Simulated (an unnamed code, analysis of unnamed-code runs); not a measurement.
**Charge state −2 of Zn_S in Al2ZnS4 (Fd-3m)**

Aim: the structure, spin and electronic states of Zn_S in Al2ZnS4 (Fd-3m) with charge −2. The model is a cell of 56 host atoms with 1 S taken out and 1 Zn put in.

Method: plane-wave PAW DFT, PBEsol; relaxation and single points of a defect supercell at fixed charge in a uniform background, in the unnamed code.

### Step 1. Set-up

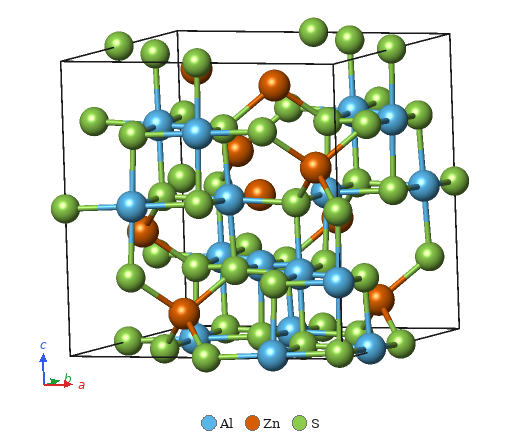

The cell as given, slightly off an axis (aluminium blue, zinc orange, sulfur green). Bonds to atoms that aren't drawn are left out. Some periodic images of atoms are drawn too.

The cell holds 56 atoms: 16 Al, 9 Zn and 31 S. Its edges and angles: a = 9.974 Å, b = 9.974 Å, c = 9.974 Å, α = 90.0°, β = 90.0°, γ = 90.0°. It derives from Al2ZnS4 (space group Fd-3m). Nearest the centre at fractional (0.384, 0.616, 0.616): Zn26 at 0.00 Å, Zn18 at 2.32 Å, Al12 at 2.41 Å, Al1 at 2.41 Å, Al6 at 2.41 Å, S56 at 3.27 Å, S51 at 3.27 Å, S33 at 3.27 Å. The cell carries charge −2.

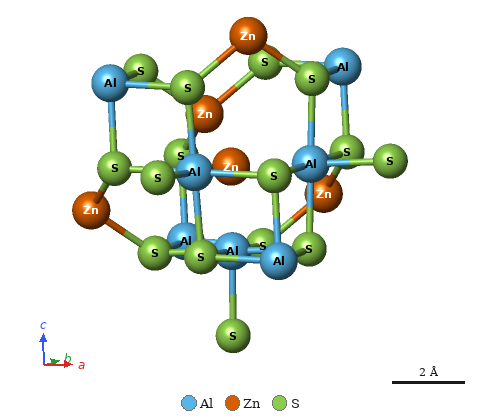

The atoms within 5 Å of the centre.

Screening for the image-charge correction: ε∞ = 6.54, ε0 = 11.03, from a response run on this crystal (DFPT, PBEsol) at that run's own cell.

The cell's shortest repeat is 10.0 Å.

### Step 2. Geometry, PBEsol

Random displacements of about 0.05 Å break the site symmetry at the start, so that the relaxation can reach a distorted minimum if there is one. Forces are taken at the zone centre alone. The cell holds 2 electrons more than the neutral one, with a uniform background that keeps it neutral on the whole.

File qm2.relax_smeared/input.yaml:

```yaml
crystal:
  lattice:
    - [9.97351626, 0.0, 0.0]
    - [0.0, 9.97351626, 0.0]
    - [0.0, 0.0, 9.97351626]
  atoms:
    - { symbol: Al, position: [0.375, 0.375, 0.625] }
    - { symbol: Al, position: [0.375, 0.875, 0.125] }
    - { symbol: Al, position: [0.875, 0.375, 0.125] }
    - { symbol: Al, position: [0.875, 0.875, 0.625] }
    - { symbol: Al, position: [0.375, 0.125, 0.875] }
    - { symbol: Al, position: [0.375, 0.625, 0.375] }
    - { symbol: Al, position: [0.875, 0.125, 0.375] }
    - { symbol: Al, position: [0.875, 0.625, 0.875] }
    - { symbol: Al, position: [0.125, 0.125, 0.625] }
    - { symbol: Al, position: [0.125, 0.625, 0.125] }
    - { symbol: Al, position: [0.625, 0.125, 0.125] }
    - { symbol: Al, position: [0.625, 0.625, 0.625] }
    - { symbol: Al, position: [0.125, 0.375, 0.875] }
    - { symbol: Al, position: [0.125, 0.875, 0.375] }
    - { symbol: Al, position: [0.625, 0.375, 0.375] }
    - { symbol: Al, position: [0.625, 0.875, 0.875] }
    - { symbol: Zn, position: [0.25, 0.25, 0.25] }
    - { symbol: Zn, position: [0.25, 0.75, 0.75] }
    - { symbol: Zn, position: [0.75, 0.25, 0.75] }
    - { symbol: Zn, position: [0.75, 0.75, 0.25] }
    - { symbol: Zn, position: [0.0, 0.0, 0.0] }
    - { symbol: Zn, position: [0.0, 0.5, 0.5] }
    - { symbol: Zn, position: [0.5, 0.0, 0.5] }
    - { symbol: Zn, position: [0.5, 0.5, 0.0] }
    - { symbol: S, position: [0.38407402, 0.11592598, 0.11592598] }
    - { symbol: S, position: [0.38407402, 0.61592598, 0.61592598] }
    - { symbol: S, position: [0.88407402, 0.11592598, 0.61592598] }
    - { symbol: S, position: [0.88407402, 0.61592598, 0.11592598] }
    - { symbol: S, position: [0.36592598, 0.36592598, 0.86592598] }
    - { symbol: S, position: [0.36592598, 0.86592598, 0.36592598] }
    - { symbol: S, position: [0.86592598, 0.36592598, 0.36592598] }
    - { symbol: S, position: [0.86592598, 0.86592598, 0.86592598] }
    - { symbol: S, position: [0.38407402, 0.38407402, 0.38407402] }
    - { symbol: S, position: [0.38407402, 0.88407402, 0.88407402] }
    - { symbol: S, position: [0.88407402, 0.38407402, 0.88407402] }
    - { symbol: S, position: [0.88407402, 0.88407402, 0.38407402] }
    - { symbol: S, position: [0.36592598, 0.13407402, 0.63407402] }
    - { symbol: S, position: [0.36592598, 0.63407402, 0.13407402] }
    - { symbol: S, position: [0.86592598, 0.13407402, 0.13407402] }
    - { symbol: S, position: [0.86592598, 0.63407402, 0.63407402] }
    - { symbol: S, position: [0.13407402, 0.36592598, 0.63407402] }
    - { symbol: S, position: [0.13407402, 0.86592598, 0.13407402] }
    - { symbol: S, position: [0.63407402, 0.36592598, 0.13407402] }
    - { symbol: S, position: [0.63407402, 0.86592598, 0.63407402] }
    - { symbol: S, position: [0.13407402, 0.13407402, 0.86592598] }
    - { symbol: S, position: [0.13407402, 0.63407402, 0.36592598] }
    - { symbol: S, position: [0.63407402, 0.13407402, 0.36592598] }
    - { symbol: S, position: [0.63407402, 0.63407402, 0.86592598] }
    - { symbol: S, position: [0.11592598, 0.38407402, 0.11592598] }
    - { symbol: S, position: [0.11592598, 0.88407402, 0.61592598] }
    - { symbol: S, position: [0.61592598, 0.38407402, 0.61592598] }
    - { symbol: S, position: [0.61592598, 0.88407402, 0.11592598] }
    - { symbol: S, position: [0.11592598, 0.11592598, 0.38407402] }
    - { symbol: S, position: [0.11592598, 0.61592598, 0.88407402] }
    - { symbol: S, position: [0.61592598, 0.11592598, 0.88407402] }
    - { symbol: S, position: [0.61592598, 0.61592598, 0.38407402] }
  supercell: [1, 1, 1]
  defects: [{ substitution: { at: 25, symbol: Zn } }]
total_charge: -2
basis:
  ecutwfc: 420
  xc_grid: 2
hamiltonian:
  xc: pbesol
  pseudopotentials: { kind: paw, paw: { folder: soft_1 }, xc_functional: pbe }
kpoints:
  mp_grid: { grid: [1, 1, 1] }
scf:
  occupations: { method: fermi_dirac, width: 0.01 }
  max_iter: 100
output:
  forces: true
  charged_corrections: { epsilon: 6.54, static_epsilon: 11.03 }
relax:
  f_tol: 0.01
  max_steps: 80
  random_displacement: { amplitude: 0.05, seed: 7991 }
checkpoint:
  write: "../qm2.relax_smeared.run"
  compress: false
  write_wavefunctions: true
  write_every: 100000
```

Command:

```sh
$ dft run input.yaml --threads 4 --pin off --max-ram 7536MiB --backend cpu --events-out ev --progress --plain --runs-dir out
```

Numbers of over 12 decimals in the logs are rounded to 6 here.

The log of the run:

```text
[... repeated set-up lines and file paths are left out, and long positions are rounded to six places ...]
Engine: dft, aarch64-unknown-linux-gnu
Pseudopotentials: kind: paw
Pseudopotential: Al, paw, valence charge 3, recommended cutoff 420 eV (normal), soft_1/Al.paw
Pseudopotential: Zn, paw, valence charge 12, recommended cutoff 420 eV (normal), soft_1/Zn.paw
Pseudopotential: S, paw, valence charge 6, recommended cutoff 420 eV (normal), soft_1/S.paw
Functional definition: PBEsol
  exchange = pbesol_x
  correlation = pbesol_c
Crystal: 56 atoms, lattice volume = 992.076 Å³
Basis set: ecut = 420 eV, 19381 PW (Γ), exchange–correlation on 144×144×144 points (8 copies of the dense FFT grid, shifted against one another)
Bands: 228, of which v1, the nominal top of the filled ones, is band 172 counted from 1 (171 counted from 0)
Symmetry: 1 space group operations
k-points: 1
Non-local potential: Al, projectors of the file, l = 0: 2, l = 1: 2, l = 2: 1
Non-local potential: Zn, projectors of the file, l = 0: 2, l = 1: 2, l = 2: 3, l = 3: 1
Non-local potential: S, projectors of the file, l = 0: 2, l = 1: 2, l = 2: 1
PAW form: soft (Blöchl's): semilocal exchange-correlation on the pseudo side does not see the compensation charge
PAW frozen core: Al, regenerated for the run's functional, and the local potential with it (the file was generated under x = pbe(κ = 0.804, μ = 0.219515), c = pbe(β = 0.066725))
PAW frozen core: Zn, regenerated for the run's functional, and the local potential with it (the file was generated under x = pbe(κ = 0.804, μ = 0.219515), c = pbe(β = 0.066725))
PAW frozen core: S, regenerated for the run's functional, and the local potential with it (the file was generated under x = pbe(κ = 0.804, μ = 0.219515), c = pbe(β = 0.066725))
PAW one-centre angular grid: Al, 110 points (default); XC on 64 Gauss nodes
PAW one-centre angular grid: Zn, 590 points (default); XC on 64 Gauss nodes
PAW one-centre angular grid: S, 110 points (default); XC on 64 Gauss nodes
Initial density: superposition of atomic densities (chi_scale 0.1, normalization cell, long waves kept (reshape's long-wave potential 0.37 eV rms))
Initial wavefunctions: pseudopotential atomic-orbital guess
Functional: x = pbesol(κ = 0.804, μ = 0.123457), c = pbesol(β = 0.046)
SCF iter   1: F=—  HF=-65395.144216 eV  |F-HF|=—  |Δ(HF+E_count)|=         —  Δρ=4.10e-2  dr2=3.33e1  ethr=3.10e-3  ⟨swp⟩=10.0  Hψ=1325  notcnv=0  defer=41
preconditioner: auto → Resta (q_TF=auto, 2.287 Å⁻¹)  ε∞=5.1  [insulator: Δε(μ)=0.044 eV  Ē_g=10.819 eV  σ=0.010 eV  W_gap=0.80  n_scr=202 (ndim 8)  ℏωp=21.9 eV  f_vac=0.000  D(μ)=36.38/eV (n_scr^D=256)  ε∞_Penn≈5.1]
SCF iter   2: F=—  HF=-65389.138590 eV  |F-HF|=—  |Δ(HF+E_count)|=    6.01e0  Δρ=2.12e-2  dr2=6.96e0  ethr=3.10e-3  ⟨swp⟩=3.0  Hψ=522  notcnv=0  defer=50
SCF iter   3: F=—  HF=-65388.394864 eV  |F-HF|=—  |Δ(HF+E_count)|=   7.44e-1  Δρ=1.14e-2  dr2=3.50e0  ethr=2.02e-3  ⟨swp⟩=3.0  Hψ=378  notcnv=0  defer=50
SCF iter   4: F=—  HF=-65387.872837 eV  |F-HF|=—  |Δ(HF+E_count)|=   5.22e-1  Δρ=6.29e-3  dr2=7.02e-1  ethr=1.02e-3  ⟨swp⟩=3.0  Hψ=286  notcnv=0  defer=50
SCF iter   5: F=—  HF=-65387.876307 eV  |F-HF|=—  |Δ(HF+E_count)|=   3.47e-3  Δρ=4.96e-3  dr2=6.89e-1  ethr=2.04e-4  ⟨swp⟩=3.0  Hψ=376  notcnv=0  defer=50
SCF iter   6: F=—  HF=-65387.794817 eV  |F-HF|=—  |Δ(HF+E_count)|=   8.15e-2  Δρ=2.42e-3  dr2=1.69e-1  ethr=2.00e-4  ⟨swp⟩=2.0  Hψ=285  notcnv=0  defer=50
SCF iter   7: F=—  HF=-65387.786588 eV  |F-HF|=—  |Δ(HF+E_count)|=   8.23e-3  Δρ=1.24e-3  dr2=4.05e-2  ethr=4.91e-5  ⟨swp⟩=3.0  Hψ=186  notcnv=0  defer=50
SCF iter   8: F=—  HF=-65387.784614 eV  |F-HF|=—  |Δ(HF+E_count)|=   1.97e-3  Δρ=4.79e-4  dr2=5.82e-3  ethr=1.18e-5  ⟨swp⟩=2.0  Hψ=181  notcnv=0  defer=50
SCF iter   9: F=—  HF=-65387.784399 eV  |F-HF|=—  |Δ(HF+E_count)|=   2.15e-4  Δρ=2.68e-4  dr2=1.86e-3  ethr=1.69e-6  ⟨swp⟩=2.0  Hψ=181  notcnv=0  defer=50
SCF iter  10: F=—  HF=-65387.785413 eV  |F-HF|=—  |Δ(HF+E_count)|=   1.01e-3  Δρ=8.90e-5  dr2=1.71e-4  ethr=5.41e-7  ⟨swp⟩=2.0  Hψ=229  notcnv=0  defer=50
SCF iter  11: F=—  HF=-65387.785396 eV  |F-HF|=—  |Δ(HF+E_count)|=   1.71e-5  Δρ=2.22e-5  dr2=7.44e-6  ethr=4.96e-8  ⟨swp⟩=2.0  Hψ=319  notcnv=0  defer=50
SCF iter  12: F=-65387.785396 eV  HF=-65387.785396 eV  |F-HF|=5.04e-7  |Δ(HF+E_count)|=   4.38e-7  Δρ=8.97e-6  dr2=1.38e-6  ethr=7.27e-10  ⟨swp⟩=5.0  Hψ=731  notcnv=0
SCF 1 converged in 12 iterations: F = -65387.785396 eV  dr2 = 1.38e-6
  greatest PAW one-centre occupation: 0.984 electrons in one spin orbital (limit 2), on the Zn atom at site 20 (counted from 0), in its partial waves of l = 2
relax step   1: F+E_penalty+E_count = -65387.78539559 eV  Δ(F+E_penalty+E_count) = +0.000e0 eV  max|allowed force component| = 1.475e0 eV/Å  Δτ_max = 0.0000 Å  (12 SCF iters, dr2 threshold 2.50e-6 eV, accepted)
[... the SCF cycles and remarks between the steps are left out from here to the last step ...]
relax step   2: F+E_penalty+E_count = -65388.62191688 eV  Δ(F+E_penalty+E_count) = -8.365e-1 eV  max|allowed force component| = 7.507e-1 eV/Å  Δτ_max = 0.1243 Å  (6 SCF iters, dr2 threshold 1.00e-4 eV, accepted)
relax step   3: F+E_penalty+E_count = -65388.92576762 eV  Δ(F+E_penalty+E_count) = -3.039e-1 eV  max|allowed force component| = 2.232e-1 eV/Å  Δτ_max = 0.1403 Å  (6 SCF iters, dr2 threshold 3.52e-5 eV, accepted)
relax step   4: F+E_penalty+E_count = -65388.68276779 eV  Δ(F+E_penalty+E_count) = +2.430e-1 eV  max|allowed force component| = 5.080e-1 eV/Å  Δτ_max = 0.2000 Å  (8 SCF iters, dr2 threshold 4.40e-6 eV, rejected (line search))
relax step   5: F+E_penalty+E_count = -65388.97701448 eV  Δ(F+E_penalty+E_count) = -5.125e-2 eV  max|allowed force component| = 4.305e-2 eV/Å  Δτ_max = 0.0498 Å  (9 SCF iters, accepted)
relax step   6: F+E_penalty+E_count = -65388.98085980 eV  Δ(F+E_penalty+E_count) = -3.845e-3 eV  max|allowed force component| = 4.721e-2 eV/Å  Δτ_max = 0.0187 Å  (7 SCF iters, dr2 threshold 1.16e-7 eV, accepted)
relax step   7: F+E_penalty+E_count = -65388.98534135 eV  Δ(F+E_penalty+E_count) = -4.482e-3 eV  max|allowed force component| = 3.396e-2 eV/Å  Δτ_max = 0.0357 Å  (8 SCF iters, dr2 threshold 1.39e-7 eV, accepted)
relax step   8: F+E_penalty+E_count = -65388.99107762 eV  Δ(F+E_penalty+E_count) = -5.736e-3 eV  max|allowed force component| = 8.216e-2 eV/Å  Δτ_max = 0.0704 Å  (8 SCF iters, dr2 threshold 5.97e-7 eV, accepted)
relax step   9: F+E_penalty+E_count = -65388.99912321 eV  Δ(F+E_penalty+E_count) = -8.046e-3 eV  max|allowed force component| = 1.228e-1 eV/Å  Δτ_max = 0.0743 Å  (7 SCF iters, dr2 threshold 3.49e-6 eV, accepted)
relax step  10: F+E_penalty+E_count = -65389.00366699 eV  Δ(F+E_penalty+E_count) = -4.544e-3 eV  max|allowed force component| = 1.644e-1 eV/Å  Δτ_max = 0.1657 Å  (7 SCF iters, dr2 threshold 1.51e-5 eV, accepted)
relax step  11: F+E_penalty+E_count = -65389.02240840 eV  Δ(F+E_penalty+E_count) = -1.874e-2 eV  max|allowed force component| = 9.880e-2 eV/Å  Δτ_max = 0.0682 Å  (5 SCF iters, dr2 threshold 2.70e-5 eV, accepted)
relax step  12: F+E_penalty+E_count = -65389.03689495 eV  Δ(F+E_penalty+E_count) = -1.449e-2 eV  max|allowed force component| = 5.295e-2 eV/Å  Δτ_max = 0.0342 Å  (6 SCF iters, dr2 threshold 3.53e-6 eV, accepted)
relax step  13: F+E_penalty+E_count = -65389.03265886 eV  Δ(F+E_penalty+E_count) = +4.236e-3 eV  max|allowed force component| = 1.127e-1 eV/Å  Δτ_max = 0.0852 Å  (8 SCF iters, dr2 threshold 8.06e-7 eV, rejected (line search))
relax step  14: F+E_penalty+E_count = -65389.04521729 eV  Δ(F+E_penalty+E_count) = -8.322e-3 eV  max|allowed force component| = 3.379e-2 eV/Å  Δτ_max = 0.0341 Å  (9 SCF iters, accepted)
relax step  15: F+E_penalty+E_count = -65389.04415091 eV  Δ(F+E_penalty+E_count) = +1.066e-3 eV  max|allowed force component| = 5.915e-2 eV/Å  Δτ_max = 0.0339 Å  (8 SCF iters, dr2 threshold 3.28e-7 eV, rejected (line search))
relax step  16: F+E_penalty+E_count = -65389.04690351 eV  Δ(F+E_penalty+E_count) = -1.686e-3 eV  max|allowed force component| = 2.138e-2 eV/Å  Δτ_max = 0.0170 Å  (8 SCF iters, accepted)
relax step  17: F+E_penalty+E_count = -65389.04753718 eV  Δ(F+E_penalty+E_count) = -6.337e-4 eV  max|allowed force component| = 1.545e-2 eV/Å  Δτ_max = 0.0105 Å  (6 SCF iters, dr2 threshold 1.83e-7 eV, accepted)
relax step  18: F+E_penalty+E_count = -65389.04826853 eV  Δ(F+E_penalty+E_count) = -7.314e-4 eV  max|allowed force component| = 3.260e-2 eV/Å  Δτ_max = 0.0617 Å  (8 SCF iters, accepted)
relax step  19: F+E_penalty+E_count = -65389.04977183 eV  Δ(F+E_penalty+E_count) = -1.503e-3 eV  max|allowed force component| = 2.328e-2 eV/Å  Δτ_max = 0.0239 Å  (6 SCF iters, dr2 threshold 5.55e-7 eV, accepted)
relax step  20: F+E_penalty+E_count = -65389.05166576 eV  Δ(F+E_penalty+E_count) = -1.894e-3 eV  max|allowed force component| = 3.581e-2 eV/Å  Δτ_max = 0.1120 Å  (8 SCF iters, dr2 threshold 2.76e-7 eV, accepted)
relax step  21: F+E_penalty+E_count = -65389.05259414 eV  Δ(F+E_penalty+E_count) = -9.284e-4 eV  max|allowed force component| = 2.851e-2 eV/Å  Δτ_max = 0.0175 Å  (6 SCF iters, dr2 threshold 6.54e-7 eV, accepted)
relax step  22: F+E_penalty+E_count = -65389.05344536 eV  Δ(F+E_penalty+E_count) = -8.512e-4 eV  max|allowed force component| = 1.560e-2 eV/Å  Δτ_max = 0.0287 Å  (6 SCF iters, dr2 threshold 5.15e-7 eV, accepted)
relax step  23: F+E_penalty+E_count = -65389.05384017 eV  Δ(F+E_penalty+E_count) = -3.948e-4 eV  max|allowed force component| = 1.727e-2 eV/Å  Δτ_max = 0.0464 Å  (8 SCF iters, accepted)
SCF iter   1: F=—  HF=-65389.053197 eV  |F-HF|=—  |Δ(HF+E_count)|=         —  Δρ=1.75e-4  dr2=3.38e-4  ethr=3.64e-6  ⟨swp⟩=6.0  Hψ=650  notcnv=0  defer=50
SCF iter   2: F=—  HF=-65389.053143 eV  |F-HF|=—  |Δ(HF+E_count)|=   5.48e-5  Δρ=9.24e-5  dr2=6.95e-5  ethr=9.83e-8  ⟨swp⟩=2.0  Hψ=363  notcnv=0  defer=50
SCF iter   3: F=—  HF=-65389.054069 eV  |F-HF|=—  |Δ(HF+E_count)|=   9.26e-4  Δρ=2.93e-5  dr2=5.89e-6  ethr=2.02e-8  ⟨swp⟩=3.0  Hψ=316  notcnv=0  defer=50
SCF iter   4: F=—  HF=-65389.054068 eV  |F-HF|=—  |Δ(HF+E_count)|=   1.23e-6  Δρ=1.63e-5  dr2=1.54e-6  ethr=1.71e-9  ⟨swp⟩=2.0  Hψ=318  notcnv=0  defer=50
SCF iter   5: F=—  HF=-65389.054067 eV  |F-HF|=—  |Δ(HF+E_count)|=   3.74e-7  Δρ=4.10e-6  dr2=1.91e-7  ethr=4.49e-10  ⟨swp⟩=2.0  Hψ=305  notcnv=0  defer=50
SCF iter   6: F=-65389.054067 eV  HF=-65389.054067 eV  |F-HF|=4.52e-9  |Δ(HF+E_count)|=   2.18e-9  Δρ=1.36e-6  dr2=1.99e-8  ethr=2.91e-11  ⟨swp⟩=4.0  Hψ=717  notcnv=0
SCF 24 converged in 6 iterations: F = -65389.054067 eV  dr2 = 1.99e-8
relax step  24: F+E_penalty+E_count = -65389.05406720 eV  Δ(F+E_penalty+E_count) = -2.270e-4 eV  max|allowed force component| = 6.435e-3 eV/Å  Δτ_max = 0.0099 Å  (6 SCF iters, accepted)
NSCF: frozen V_eff on 1 k-points
the band table was solved once a step of the walk had ended and its energy, with any forces and stress, was formed, with the checks that follow a solve (1110 applications of the Hamiltonian). They found nothing against the state; [...]
SCF converged after 6 iterations
Free energy (F): -65389.054067 eV
Harris-Foulkes:  -65389.054067 eV  (|F-HF|=4.52e-9)
Internal energy: -65389.053959 eV  (E = F + TS)
E sigma→0 (E₀):  -65389.054013 eV
Entropy (-TS):   -0.000108 eV (-0.002 meV/atom)
Fermi energy:    8.523782 eV
--- Per-component energies (eV) ---
  E_band       = 340.378232
  E_kinetic    = 5074.790693
  E_local      = -24442.298750  (includes V_loc(G=0)·N_el)
  E_nonlocal   = 8609.475081
  E_hartree    = 9393.657776
  E_xc         = -4081.347775
  E_vxc        = -3564.242169  (∫ρ·V_xc dr)
  E_paw        = -42402.975351  (= ΣΔE_a)
  E_vpaw       = -4124.660315  (= ΣTr[D̂ρ^β])
  E_aug_tail   = -0.002286  (compensation charges beyond the density's cutoff)
  E_ewald      = -17549.756206
  E_core_change = 9.402858  (= ΣΔE_core)
  E_smearing   = -0.000108  (= −TS)
  E_closure    = 0.000000  (closes the sum)
  E_deformation_potential = -26.768232  (in the stress; not in F)
  Σ components = -65389.054067   (vs F -65389.054067, Δ=0.00e0)
--- Forces (eV/Å), atoms counted from 1 ---
  atom   1  Al    -0.00214532     0.00427979     0.00042375
  atom   2  Al    -0.00054507     0.00228896     0.00044102
  [... 3 atoms left out ...]
  atom   6  Al    -0.00394489    -0.00093445     0.00010478
  [... 5 atoms left out ...]
  atom  12  Al     0.00065899     0.00005264    -0.00243953
  [... 5 atoms left out ...]
  atom  18  Zn     0.00282879    -0.00471088    -0.00382015
  [... 7 atoms left out ...]
  atom  26  Zn    -0.00556404     0.00093142     0.00328099
  [... 6 atoms left out ...]
  atom  33  S     -0.00122263    -0.00298688     0.00061384
  [... 10 atoms left out ...]
  atom  44  S      0.00304605    -0.00189778    -0.00265765
  [... 3 atoms left out ...]
  atom  48  S     -0.00090336    -0.00003909     0.00256268
  [... 2 atoms left out ...]
  atom  51  S      0.00323134     0.00004549     0.00081884
  [... 4 atoms left out ...]
  atom  56  S      0.00361897     0.00283566     0.00293614
  max |Σ_I F_I| component: 2.58e-5 eV/Å
--- Charged-cell corrections in eV (Makov–Payne, q = -2.000 e, ε = 11.030) ---
  F (periodic)     = -65389.054067  (uncorrected; the corrections below are reported, never added to it)
  E_corr1          = +0.742785  (monopole, q²α_M/2εL)
  F Makov-Payne    = -65388.311283  (F + E_corr1; no measured alignment; for a localised charge, not one spread in a band: unchecked)
  no potential alignment in this run, which stands beside a crystal: run the host's input off dft write-host-input, and read the two finished runs by dft place-levels (neither reads a slab, a wire or a sheet, whose cell leaves a vacuum)
--- Band table (eV) ---
  k-point 0: bands = ["-7.6904", "-6.9519", "-6.9319", "-6.9034", [... 220 left out ...] "13.4746", "13.4831", "13.5244", "13.5880"]
--- Relaxed structure (24 steps of the walk, 21 accepted, 0 SCFs on fresh bases) ---
  F+E_penalty+E_count = -65389.05406720 eV   max|allowed force component| = 6.435e-3 eV/Å
  atoms:
    - { symbol: Al, position: [0.378245, 0.350296, 0.621035] }
    - { symbol: Al, position: [0.374087, 0.878771, 0.134733] }
    [... 3 atoms left out ...]
    - { symbol: Al, position: [0.391509, 0.615720, 0.365284] }
    [... 5 atoms left out ...]
    - { symbol: Al, position: [0.634221, 0.614848, 0.607363] }
    [... 5 atoms left out ...]
    - { symbol: Zn, position: [0.230494, 0.777984, 0.768663] }
    [... 7 atoms left out ...]
    - { symbol: Zn, position: [0.382437, 0.678929, 0.619144] }
    [... 6 atoms left out ...]
    - { symbol: S, position: [0.389570, 0.378871, 0.388158] }
    [... 10 atoms left out ...]
    - { symbol: S, position: [0.624771, 0.861651, 0.634354] }
    [... 3 atoms left out ...]
    - { symbol: S, position: [0.628980, 0.631053, 0.855064] }
    [... 2 atoms left out ...]
    - { symbol: S, position: [0.611142, 0.377878, 0.609293] }
    [... 4 atoms left out ...]
    - { symbol: S, position: [0.628622, 0.609602, 0.369875] }
```

The job ended after 2.1 min (4 threads of Arm Neoverse V1, shared host; peak memory 1.1 GiB).

(Continued in part 2 of 2.)

[Logs are printed without paths, hosts, clocks, repeated set-up lines and the standing remarks that a program may print on its own settings, such as how far it seeks lower states.]

[Hosts, paths, dates, database ids (printed as entryN), source tags and the programs' standing remarks are cut or masked in the printed files.]

[A defect's name tells the site on which it was built; relaxed atoms can leave that site.]

[For some hosts the program warned that the k-mesh of the response run may be too coarse for force constants and the static dielectric constant; such warnings are not shown here.]
